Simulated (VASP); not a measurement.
# Which magnetic order does EuMg2Sb2 take?, part 2 of 4

Aim: compare collinear orders of EuMg2Sb2. The start is a cell from a database of measured crystal structures.

VASP 6.6.1, plane waves and PAW; the level of theory is named at each step.

So far. Step 2 (Magnetic order, 5 atoms, start order ferro): The largest moment at the end is 6.74 μB, and the moments of the cell sum to 7.00 μB.

**3. Magnetic order, 10 atoms, start order antiferro q=(0,1/2,0)**

This step: PBE, DFT+U (Eu f 6 eV), spin-polarised, from moments of both signs; plane waves and PAW (Eu, Mg, Sb) (VASP 6.6.1).

System of this step: EuMg2Sb2. Symmetry: P-3m1, No. 164, trigonal system. Conventional cell: a = 4.695 Å, b = 4.695 Å, c = 7.724 Å, α = 90.00°, β = 90.00°, γ = 120.00°. Nearest to Eu lie 6 Sb at 3.34 Å. Nearest to Mg lie 4 Sb at 2.86 to 2.92 Å. Nearest to Sb lie 4 Mg at 2.86 to 2.92 Å and 3 Eu at 3.34 Å. Farther neighbours are not listed.

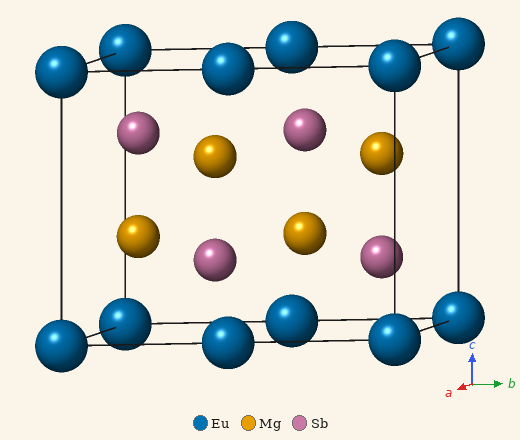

The cell of this step (europium blue, magnesium orange, antimony pink). Some periodic images of atoms are drawn too.

Input file INCAR:

```
SYSTEM = EuMg2Sb2
PREC = Accurate
ENCUT = 420
EDIFF = 1E-06
NELM = 150
ISMEAR = -1
SIGMA = 0.15
LREAL = .FALSE.
ALGO = Normal
GGA = PE
NBANDS = 43
ISPIN = 2
MAGMOM = 7 -7 0 0 0 0 0 0 0 0
LDAU = .TRUE.
LDAUTYPE = 2
LDAUL = 3 -1 -1
LDAUU = 6 0 0
LDAUJ = 0 0 0
LDAUPRINT = 1
LASPH = .TRUE.
LMAXMIX = 6
AMIX = 0.2
BMIX = 1E-04
AMIX_MAG = 0.8
BMIX_MAG = 1E-04
LORBIT = 11
LWAVE = .FALSE.
LCHARG = .TRUE.
KPAR = 4
```

Input file POSCAR:

```
EuMg2Sb2
1.0
    4.6950000000      0.0000000000      0.0000000000
   -4.6950000000      8.1319785416      0.0000000000
    0.0000000000      0.0000000000      7.7240000000
Eu Mg Sb
2 4 4
Direct
    0.0000000000      0.0000000000      0.0000000000
    0.0000000000      0.5000000000      0.0000000000
    0.3333333333      0.3333333334      0.6308000000
    0.3333333333      0.8333333333      0.6308000000
    0.6666666667      0.1666666666      0.3692000000
    0.6666666667      0.6666666666      0.3692000000
    0.6666666667      0.1666666666      0.7471000000
    0.6666666667      0.6666666666      0.7471000000
    0.3333333333      0.3333333334      0.2529000000
    0.3333333333      0.8333333333      0.2529000000
```

Input file KPOINTS:

```
Automatic mesh
0
Gamma
8 4 6
0 0 0
```

Potentials, in the order of the species: Eu, Mg and Sb (PBE family, release 64).

The run is started by

```bash
$ mpirun -np 4 vasp_std
```

The program printed:

```text
[banner, memory and clock lines left out]
running    4 mpi-ranks, on    1 nodes
 distrk:  each k-point on    1 cores,    4 groups
 distr:  one band on    1 cores,    1 groups

 POSCAR found type information on POSCAR EuMgSb
 POSCAR found :  3 types and      10 ions
 LDA part: xc-table for (Slater+PW92), standard interpolation
 POSCAR, INCAR and KPOINTS ok, starting setup
 FFT: planning ... GRIDC
 FFT: planning ... GRID_SOFT
 FFT: planning ... GRID
 WAVECAR not read
 entering main loop
       N       E                     dE             d eps       ncg     rms          rms(c)
DAV:   1     0.525779991366E+03    0.52578E+03   -0.17657E+04 14019   0.306E+03
DAV:   2     0.120235020364E+03   -0.40554E+03   -0.37061E+03 17006   0.546E+02
DAV:   3    -0.227668165152E+02   -0.14300E+03   -0.13858E+03 16137   0.217E+02
DAV:   4    -0.382399239438E+02   -0.15473E+02   -0.15393E+02 20984   0.722E+01
DAV:   5    -0.402565443018E+02   -0.20166E+01   -0.20117E+01 21849   0.259E+01    0.527E+01
DAV:   6    -0.515904991359E+02   -0.11334E+02   -0.55019E+00 21837   0.262E+01    0.246E+01
DAV:   7    -0.516075645451E+02   -0.17065E-01   -0.39689E+00 22608   0.437E+01    0.186E+01
DAV:   8    -0.515734710215E+02    0.34094E-01   -0.55444E-01 22176   0.140E+01    0.128E+01
DAV:   9    -0.515509357205E+02    0.22535E-01   -0.17367E-01 21232   0.758E+00    0.114E+01
DAV:  10    -0.515694596631E+02   -0.18524E-01   -0.12294E-01 20968   0.640E+00    0.729E+00
DAV:  11    -0.515720780657E+02   -0.26184E-02   -0.74568E-02 21328   0.620E+00    0.393E+00
DAV:  12    -0.515770257969E+02   -0.49477E-02   -0.17312E-02 16672   0.700E-01    0.262E+00
DAV:  13    -0.515800066715E+02   -0.29809E-02   -0.10995E-02 21472   0.854E-01    0.220E+00
DAV:  14    -0.515784504876E+02    0.15562E-02   -0.63061E-03 19600   0.152E+00    0.113E+00
DAV:  15    -0.515787970771E+02   -0.34659E-03   -0.33697E-03 21184   0.286E-01    0.218E-01
DAV:  16    -0.515788739203E+02   -0.76843E-04   -0.72912E-04 19904   0.144E-01    0.209E-01
DAV:  17    -0.515788961433E+02   -0.22223E-04   -0.22812E-04 17448   0.911E-02    0.241E-01
DAV:  18    -0.515789388645E+02   -0.42721E-04   -0.11382E-04 20320   0.141E-01    0.526E-01
DAV:  19    -0.515789347361E+02    0.41284E-05   -0.74705E-05 20936   0.976E-02    0.747E-01
DAV:  20    -0.515789205072E+02    0.14229E-04   -0.33347E-05 18448   0.382E-02    0.436E-01
DAV:  21    -0.515789192279E+02    0.12792E-05   -0.12482E-05 16104   0.208E-02    0.396E-01
DAV:  22    -0.515789174248E+02    0.18031E-05   -0.17116E-06  9912   0.275E-02    0.329E-01
DAV:  23    -0.515789165941E+02    0.83068E-06   -0.12762E-06  9944   0.180E-02
   1 F= -.51578917E+02 E0= -.51567179E+02  d E =-.234754E-01  mag=    -0.0000
```

Run time: 6.9 min. Hardware: 4 MPI ranks of AMD EPYC 9R45, shared host; peak memory 4.3 GiB.

From OUTCAR (step 3):

```text
  LATTYP: Found a simple orthorhombic cell.
 ALAT       =     4.6950000000
 B/A-ratio  =     1.6451544196
 C/A-ratio  =     1.7320508076

 Subroutine GETGRP returns: Found  4 space group operations
 (whereof  4 operations were pure point group operations)

The static configuration has the point symmetry C_2h.

 Found     66 irreducible k-points:

   k-points           NKPTS =     66   k-points in BZ     NKDIM =     66   number of bands    NBANDS=     43

   dimension x,y,z NGX =    32 NGY =   64 NGZ =   54
   dimension x,y,z NGXF=    64 NGYF=  128 NGZF=  108

   ENCUT  =  420.0 eV  30.87 Ry    5.56 a.u.   7.85 15.69 12.91*2*pi/ulx,y,z

   NELECT =      62.0000    total number of electrons

atom =   1  type =  1  l = 3

 onsite density matrix

spin component  1

  0.9765  0.0000 -0.0000 -0.0006  0.0000  0.0001  0.0000
  0.0000  0.9762  0.0000 -0.0000  0.0010 -0.0000 -0.0001
 -0.0000  0.0000  0.9771  0.0000  0.0000  0.0008 -0.0000
 -0.0006 -0.0000  0.0000  0.9780  0.0000  0.0000 -0.0000
  0.0000  0.0010  0.0000  0.0000  0.9769 -0.0000  0.0001
  0.0001 -0.0000  0.0008  0.0000 -0.0000  0.9763 -0.0000
  0.0000 -0.0001 -0.0000 -0.0000  0.0001 -0.0000  0.9783

spin component  2

  0.0007 -0.0000 -0.0000  0.0006  0.0000 -0.0000 -0.0000
 -0.0000  0.0012 -0.0000  0.0000 -0.0003 -0.0000 -0.0000
 -0.0000 -0.0000  0.0006 -0.0000 -0.0000 -0.0003  0.0000
  0.0006  0.0000 -0.0000  0.0006  0.0000 -0.0000 -0.0000
  0.0000 -0.0003 -0.0000  0.0000  0.0006 -0.0000  0.0000
 -0.0000 -0.0000 -0.0003 -0.0000 -0.0000  0.0013  0.0000
 -0.0000 -0.0000  0.0000 -0.0000  0.0000  0.0000  0.0004

 occupancies and eigenvectors

  o =  0.0000  v =  0.0000  0.0000  0.0000  0.0000  0.0000  0.0000  0.0000 -0.6944 -0.0000  0.0023  0.7196  0.0000  0.0007 -0.0000      0.0000  0.0000  0.0000  0.0000  0.0000  0.0000  0.0000  0.0000  0.0000  0.0000  0.0000  0.0000  0.0000  0.0000
  o =  0.0004  v =  0.0000  0.0000  0.0000  0.0000  0.0000  0.0000  0.0000 -0.0000 -0.0410 -0.0000  0.0000 -0.1197 -0.0000  0.9920      0.0000  0.0000  0.0000  0.0000  0.0000  0.0000  0.0000  0.0000  0.0000  0.0000  0.0000  0.0000  0.0000  0.0000
  o =  0.0005  v =  0.0000  0.0000  0.0000  0.0000  0.0000  0.0000  0.0000  0.0000  0.3558  0.0000 -0.0000  0.9260  0.0000  0.1264      0.0000  0.0000  0.0000  0.0000  0.0000  0.0000  0.0000  0.0000  0.0000  0.0000  0.0000  0.0000  0.0000  0.0000
  o =  0.0005  v =  0.0000  0.0000  0.0000  0.0000  0.0000  0.0000  0.0000  0.0101 -0.0000  0.9363  0.0063 -0.0000  0.3509  0.0000      0.0000  0.0000  0.0000  0.0000  0.0000  0.0000  0.0000  0.0000  0.0000  0.0000  0.0000  0.0000  0.0000  0.0000
  o =  0.0012  v =  0.0000  0.0000  0.0000  0.0000  0.0000  0.0000  0.0000  0.7178  0.0000 -0.0357  0.6926  0.0000  0.0621  0.0000      0.0000  0.0000  0.0000  0.0000  0.0000  0.0000  0.0000  0.0000  0.0000  0.0000  0.0000  0.0000  0.0000  0.0000
  o =  0.0014  v =  0.0000  0.0000  0.0000  0.0000  0.0000  0.0000  0.0000 -0.0000  0.9337 -0.0000 -0.0000 -0.3581  0.0000 -0.0046      0.0000  0.0000  0.0000  0.0000  0.0000  0.0000  0.0000  0.0000  0.0000  0.0000  0.0000  0.0000  0.0000  0.0000
  o =  0.0014  v =  0.0000  0.0000  0.0000  0.0000  0.0000  0.0000  0.0000  0.0510  0.0000  0.3493  0.0489 -0.0000 -0.9343 -0.0000      0.0000  0.0000  0.0000  0.0000  0.0000  0.0000  0.0000  0.0000  0.0000  0.0000  0.0000  0.0000  0.0000  0.0000
  o =  0.9755  v =  0.0000  0.8111  0.0000  0.0000 -0.5833 -0.0000  0.0433  0.0000  0.0000  0.0000  0.0000  0.0000  0.0000  0.0000      0.0000  0.0000  0.0000  0.0000  0.0000  0.0000  0.0000  0.0000  0.0000  0.0000  0.0000  0.0000  0.0000  0.0000
  o =  0.9757  v = -0.1458  0.0000 -0.5162 -0.0467 -0.0000  0.8427  0.0000  0.0000  0.0000  0.0000  0.0000  0.0000  0.0000  0.0000      0.0000  0.0000  0.0000  0.0000  0.0000  0.0000  0.0000  0.0000  0.0000  0.0000  0.0000  0.0000  0.0000  0.0000
  o =  0.9763  v =  0.9372 -0.0000 -0.1203  0.3098  0.0000  0.1056 -0.0000  0.0000  0.0000  0.0000  0.0000  0.0000  0.0000  0.0000      0.0000  0.0000  0.0000  0.0000  0.0000  0.0000  0.0000  0.0000  0.0000  0.0000  0.0000  0.0000  0.0000  0.0000
  o =  0.9776  v = -0.0598 -0.0000 -0.8469  0.0319 -0.0000 -0.5273 -0.0000  0.0000  0.0000  0.0000  0.0000  0.0000  0.0000  0.0000      0.0000  0.0000  0.0000  0.0000  0.0000  0.0000  0.0000  0.0000  0.0000  0.0000  0.0000  0.0000  0.0000  0.0000
  o =  0.9777  v =  0.0000 -0.5836  0.0000 -0.0000 -0.8120  0.0000 -0.0051  0.0000  0.0000  0.0000  0.0000  0.0000  0.0000  0.0000      0.0000  0.0000  0.0000  0.0000  0.0000  0.0000  0.0000  0.0000  0.0000  0.0000  0.0000  0.0000  0.0000  0.0000
  o =  0.9782  v =  0.3110  0.0000 -0.0424 -0.9491  0.0000 -0.0247  0.0000  0.0000  0.0000  0.0000  0.0000  0.0000  0.0000  0.0000      0.0000  0.0000  0.0000  0.0000  0.0000  0.0000  0.0000  0.0000  0.0000  0.0000  0.0000  0.0000  0.0000  0.0000
  o =  0.9783  v = -0.0000 -0.0382  0.0000  0.0000  0.0211  0.0000  0.9990  0.0000  0.0000  0.0000  0.0000  0.0000  0.0000  0.0000      0.0000  0.0000  0.0000  0.0000  0.0000  0.0000  0.0000  0.0000  0.0000  0.0000  0.0000  0.0000  0.0000  0.0000

atom =   2  type =  1  l = 3

 onsite density matrix

spin component  1

  0.0007 -0.0000 -0.0000  0.0006  0.0000 -0.0000  0.0000
 -0.0000  0.0012  0.0000  0.0000 -0.0003 -0.0000 -0.0000
 -0.0000  0.0000  0.0006 -0.0000 -0.0000 -0.0003  0.0000
[...]
o =  0.9776  v =  0.0000  0.0000  0.0000  0.0000  0.0000  0.0000  0.0000  0.0598  0.0000  0.8469 -0.0319  0.0000  0.5273 -0.0000      0.0000  0.0000  0.0000  0.0000  0.0000  0.0000  0.0000  0.0000  0.0000  0.0000  0.0000  0.0000  0.0000  0.0000
  o =  0.9777  v =  0.0000  0.0000  0.0000  0.0000  0.0000  0.0000  0.0000  0.0000 -0.5836  0.0000  0.0000 -0.8120  0.0000 -0.0051      0.0000  0.0000  0.0000  0.0000  0.0000  0.0000  0.0000  0.0000  0.0000  0.0000  0.0000  0.0000  0.0000  0.0000
  o =  0.9782  v =  0.0000  0.0000  0.0000  0.0000  0.0000  0.0000  0.0000 -0.3110  0.0000  0.0424  0.9491  0.0000  0.0247 -0.0000      0.0000  0.0000  0.0000  0.0000  0.0000  0.0000  0.0000  0.0000  0.0000  0.0000  0.0000  0.0000  0.0000  0.0000
  o =  0.9783  v =  0.0000  0.0000  0.0000  0.0000  0.0000  0.0000  0.0000  0.0000 -0.0382  0.0000  0.0000  0.0211  0.0000  0.9990      0.0000  0.0000  0.0000  0.0000  0.0000  0.0000  0.0000  0.0000  0.0000  0.0000  0.0000  0.0000  0.0000  0.0000

 E-fermi :   4.1191

 spin component 1
 k-point     1 :       0.0000    0.0000    0.0000
  band No.  band energies     occupation
    ...
     27       2.6238      0.99995
     28       2.7050      0.99992
     29       3.7335      0.92895
     30       3.7360      0.92787
     31       3.8220      0.87877
     32       4.4838      0.08083
     33       5.2538      0.00052
     34       5.4211      0.00017
     35       5.9623      0.00000
     36       6.2260      0.00000
    ...

 k-point     2 :       0.1250   -0.0000    0.0000
  band No.  band energies     occupation
    ...
     27       2.6453      0.99995
     28       2.6593      0.99994
     29       2.9571      0.99957
     30       3.4918      0.98496
     31       3.5926      0.97098
     32       5.2088      0.00070
     33       5.5711      0.00006
     34       5.7330      0.00002
     35       6.2849      0.00000
     36       6.3986      0.00000
    ...

 k-point     3 :       0.2500   -0.0000    0.0000
  band No.  band energies     occupation
    ...
     27       2.6322      0.99995
     28       2.6729      0.99994
     29       2.7226      0.99991
     30       3.0696      0.99909
     31       3.0956      0.99891
     32       5.0950      0.00149
     33       5.9890      0.00000
     34       6.1586      0.00000
     35       6.4522      0.00000
     36       6.5397      0.00000
    ...

 k-point     4 :       0.3750   -0.0000    0.0000
  band No.  band energies     occupation
    ...
     27       2.6422      0.99995
     28       2.6677      0.99994
     29       2.6776      0.99993
     30       2.7049      0.99992
     31       2.7769      0.99987
     32       4.6492      0.02837
     33       5.2166      0.00066
     34       6.3704      0.00000
     35       6.3789      0.00000
     36       6.6669      0.00000
    ...

  Total        2.1518171      2.1655886      1.6637847      0.0000000      0.0039063      0.0000000
  in kB       11.6907361     11.7655562      9.0392753      0.0000000      0.0212230      0.0000000
  external PRESSURE =      10.8318559 kB  Pullay stress =       0.0000000 kB

  energy-cutoff  :      420.00
  volume of cell :      294.90
      direct lattice vectors                 reciprocal lattice vectors
     4.695000000  0.000000000  0.000000000     0.212992545  0.122971303  0.000000000
    -4.695000000  8.131978542  0.000000000     0.000000000  0.122971303  0.000000000
     0.000000000  0.000000000  7.724000000     0.000000000  0.000000000  0.129466598

 POSITION                                       TOTAL-FORCE (eV/Angst)
 -----------------------------------------------------------------------------------
      0.00000      0.00000      0.00000        -0.000000      0.000000     -0.000000
     -2.34750      4.06599      0.00000         0.000000      0.000000     -0.000000
     -0.00000      2.71066      4.87230        -0.000000     -0.000325     -0.052413
     -2.34750      6.77665      4.87230        -0.000000     -0.000325     -0.052413
      2.34750      1.35533      2.85170        -0.000000      0.000325      0.052413
      0.00000      5.42132      2.85170        -0.000000      0.000325      0.052413
      2.34750      1.35533      5.77060         0.000000     -0.000292      0.028431
      0.00000      5.42132      5.77060         0.000000     -0.000292      0.028431
     -0.00000      2.71066      1.95340        -0.000000      0.000292     -0.028431
     -2.34750      6.77665      1.95340        -0.000000      0.000292     -0.028431
 -----------------------------------------------------------------------------------
    total drift:                               -0.000000      0.000000      0.000000

  FREE ENERGIE OF THE ION-ELECTRON SYSTEM (eV)
  ---------------------------------------------------
  free  energy   TOTEN  =       -51.5789165941 eV

  energy  without entropy=      -51.5554411730  energy(sigma->0) =      -51.56717888

 total charge
# of ion       s       p       d       f       tot
--------------------------------------------------
    1        2.031   5.768   0.239   6.837  14.876
    2        2.031   5.768   0.239   6.837  14.876
    3        0.178   0.133   0.021   0.000   0.333
    4        0.178   0.133   0.021   0.000   0.333
    5        0.178   0.133   0.021   0.000   0.333
    6        0.178   0.133   0.021   0.000   0.333
    7        1.109   1.439   0.009   0.000   2.558
    8        1.109   1.439   0.009   0.000   2.558
    9        1.109   1.439   0.009   0.000   2.558
   10        1.109   1.439   0.009   0.000   2.558
--------------------------------------------------
tot          9.214  17.826   0.599  13.674  41.313

 magnetization (x)
# of ion       s       p       d       f       tot
--------------------------------------------------
    1       -0.013  -0.117   0.048   6.827   6.745
    2        0.013   0.117  -0.048  -6.827  -6.745
    3       -0.000  -0.001  -0.000   0.000  -0.002
    4        0.000   0.001   0.000   0.000   0.002
    5        0.000   0.001   0.000   0.000   0.002
    6       -0.000  -0.001  -0.000   0.000  -0.002
    7       -0.001  -0.004   0.000   0.000  -0.004
    8        0.001   0.004  -0.000   0.000   0.004
    9        0.001   0.004  -0.000   0.000   0.004
   10       -0.001  -0.004   0.000   0.000  -0.004
--------------------------------------------------
tot          0.000   0.000   0.000   0.000   0.000

[... 6 further parts left out ...]
```

The magnetic state follows from one typed start and may not be the lowest.

Numbers from this step:

| Item | Value |
| --- | --- |
| electronic cycles | 23 |
| electrons | 62 |
| free energy (TOTEN) | -51.5789 eV |
| energy at zero smearing | -51.5672 eV |
| Fermi energy | 4.119 eV |
| gap on the k-mesh | 0.6409 eV |
| least direct gap on the k-mesh | 0.6618 eV |

Spin moment in the PAW sphere by atom:

| atom | spin moment in the PAW sphere (μB) |
| --- | --- |
| Eu1 | 6.75 |
| Eu2 | -6.75 |
| Mg3 | 0.00 |
| Mg4 | 0.00 |
| Mg5 | 0.00 |
| Mg6 | 0.00 |
| Sb7 | 0.00 |
| Sb8 | 0.00 |
| Sb9 | 0.00 |
| Sb10 | 0.00 |

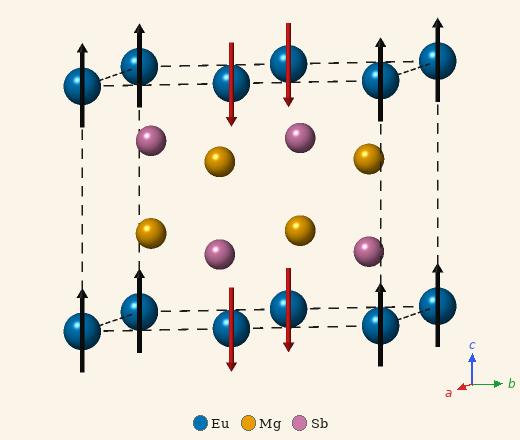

Spin moment in the PAW sphere as arrows, the longest 6.75 μB. Up and down stand for the sign. Arrows give size and sign along the axis of quantisation, drawn up and down the page. The two directions have two colours. Some periodic images of atoms are drawn too.

Force by atom:

| atom | x (eV/Å) | y (eV/Å) | z (eV/Å) | size |
| --- | --- | --- | --- | --- |
| Eu1 | 0.0000 | 0.0000 | 0.0000 | 0.0000 |
| Eu2 | 0.0000 | 0.0000 | 0.0000 | 0.0000 |
| Mg3 | 0.0000 | -0.0003 | -0.0524 | 0.0524 |
| Mg4 | 0.0000 | -0.0003 | -0.0524 | 0.0524 |
| Mg5 | 0.0000 | 0.0003 | 0.0524 | 0.0524 |
| Mg6 | 0.0000 | 0.0003 | 0.0524 | 0.0524 |
| Sb7 | 0.0000 | -0.0003 | 0.0284 | 0.0284 |
| Sb8 | 0.0000 | -0.0003 | 0.0284 | 0.0284 |
| Sb9 | 0.0000 | 0.0003 | -0.0284 | 0.0284 |
| Sb10 | 0.0000 | 0.0003 | -0.0284 | 0.0284 |

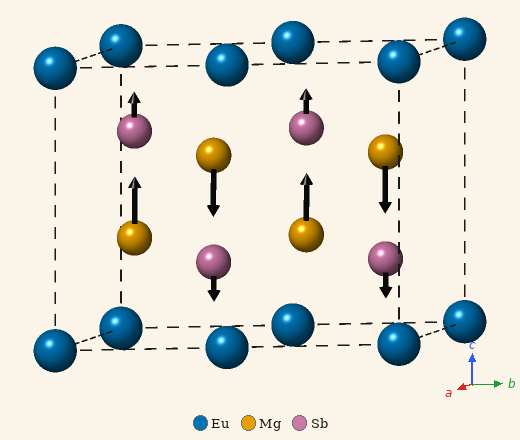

Force as arrows, the longest 0.0524 eV/Å. Some periodic images of atoms are drawn too.

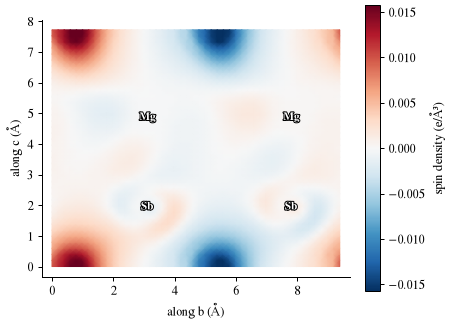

Spin density in the bc plane at fractional x = 0.333, with atoms of Mg and Sb within 0.2 Å of it.

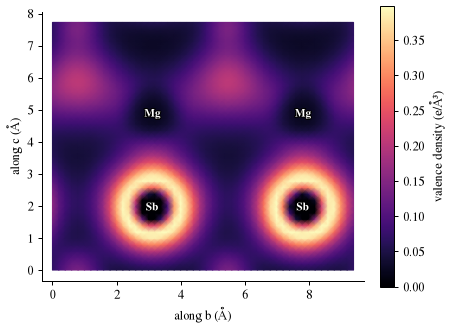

Valence density in the bc plane at fractional x = 0.333, with atoms of Mg and Sb within 0.2 Å of it. It is the smooth field of the valence electrons, not physical close to the nuclei.

The largest moment at the end is 6.75 μB, and the moments of the cell sum to 0.00 μB.

[end of part 2 of 4]

[Lines on the potential files, build, host, timing and source positions are cut from VASP's logs without a mark.]

[Logs are printed without paths, hosts, clocks, repeated set-up lines and the standing remarks that a program may print on its own settings, such as how far it seeks lower states.]

[Hosts, paths, dates, database ids (printed as entryN), source tags and the programs' standing remarks are cut or masked in the printed files.]

[Runs that stopped without an error message from VASP are left out.]

[In band tables of VASP the shares of atoms and orbitals are scaled to a sum of 1 inside the atoms' spheres.]
